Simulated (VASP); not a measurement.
# Band structure of AgCl, by element

AgCl, cubic, space group Fm3̄m (No. 225); a = 5.545 Å. Calculated in VASP with the PBE0 functional (a plane-wave cutoff of 350 eV and 5 × 5 × 5 k-points). The size of the dots shows how much of each state lies on each element, as shares of the weight projected on atoms.

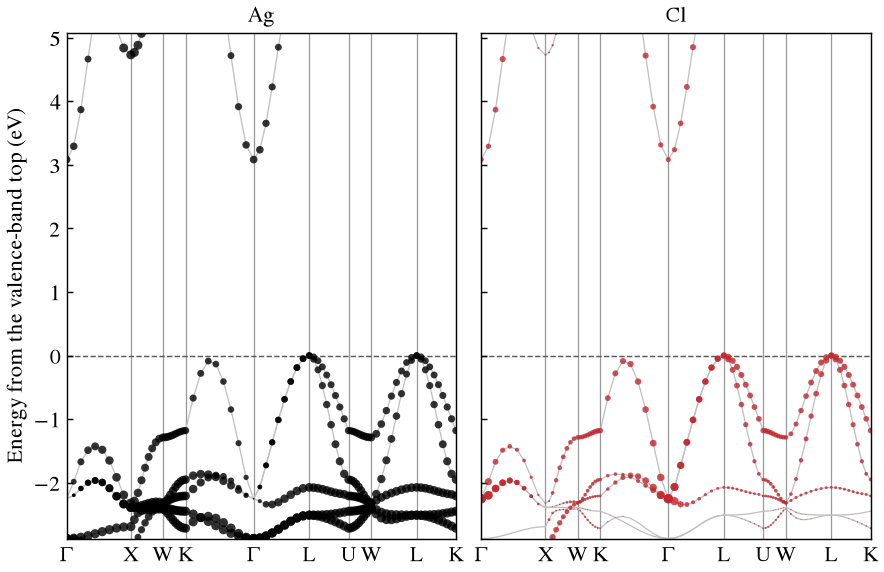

At the valence-band top, at L, 54 % of the weight lies on Ag and 46 % on Cl. At the conduction-band bottom, at Γ, 70 % of the weight lies on Ag and 30 % on Cl. Along this path the valence-band top lies at L and the conduction-band bottom at Γ. The gap between them is 3.08 eV and indirect; the smallest vertical gap is 5.23 eV, between Γ and K (about 11 % of the way from Γ). The run leaves out spin–orbit coupling, which splits some of these bands by up to a few tenths of an eV.

Measured cost: 5.3 min on 4 MPI ranks of Intel Xeon Platinum 8375C at 2.90GHz (Ice Lake), shared host (VASP, SCF and bands, PBE0, AgCl, 2 atoms, k-mesh 5×5×5, cutoff 350 eV).
